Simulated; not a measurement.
# Structure of SnO

SnO, orthorhombic, space group Pmn2₁ (No. 31), with a = 3.318 Å, b = 5.716 Å and c = 3.875 Å. The picture shows the structure after relaxing cell and atoms with PBEsol.

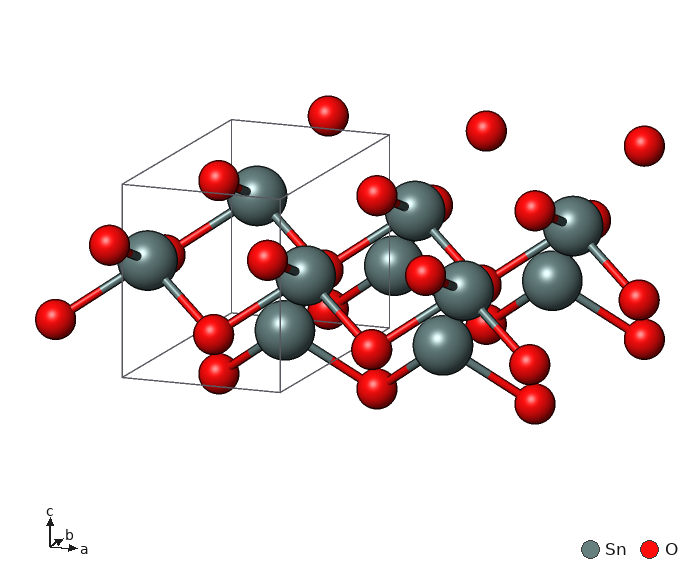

The frame is the conventional cell. Atoms beyond the cell are drawn where they complete the neighbours of those inside.

Around each Sn lie three O, 2.13–2.15 Å away. Each O is bound to three Sn. The bonds drawn link the atoms into layers; none run from one layer to the next.

With 2 formula units in a cell of 73.5 Å³ the density is 6.09 g/cm³. Whether SnO takes this structure at room conditions isn't tested here.

Run time: 67 s on 2 threads of Intel Xeon Platinum 8488C (Sapphire Rapids), shared host (cell relaxation, PBEsol, SnO, 4 atoms, k-mesh 8×6×8, cutoff 420 eV).
